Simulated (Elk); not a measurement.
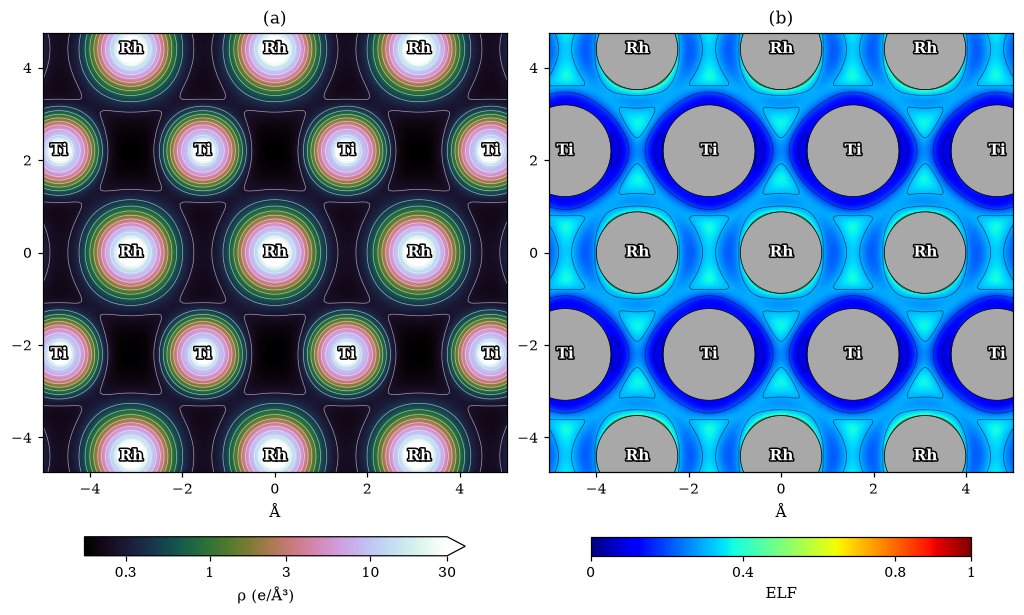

The picture shows: TiRh. (a) electron density; (b) ELF on the (11̄0) plane of the conventional cell. Grey discs cover the atomic cores in the ELF map.

Space group Pm-3m; a structure from a database of computed crystals, not necessarily the ambient phase.

Level of theory: Elk 11.2.3 (patched build), Kohn-Sham DFT of a periodic cell, PBE, APW+lo converged.

**What does the map show?**

- Atoms in the plane: Rh and Ti.
- Ti–Rh (2.70 Å): ρ at the midpoint is about 0.3 e/Å³; the ELF is about 0.25 at the midpoint; no shared electron pair shows on this line.
- Between the atoms the lowest density in this plane is 0.17 e/Å³.

Run time: the PBE single point behind this (2 atoms in its input) took 24 s of wall time on 4 threads of Arm Neoverse V2. Command: `OMP_NUM_THREADS=4 elk`. The host was shared with other jobs, which can slow a run.
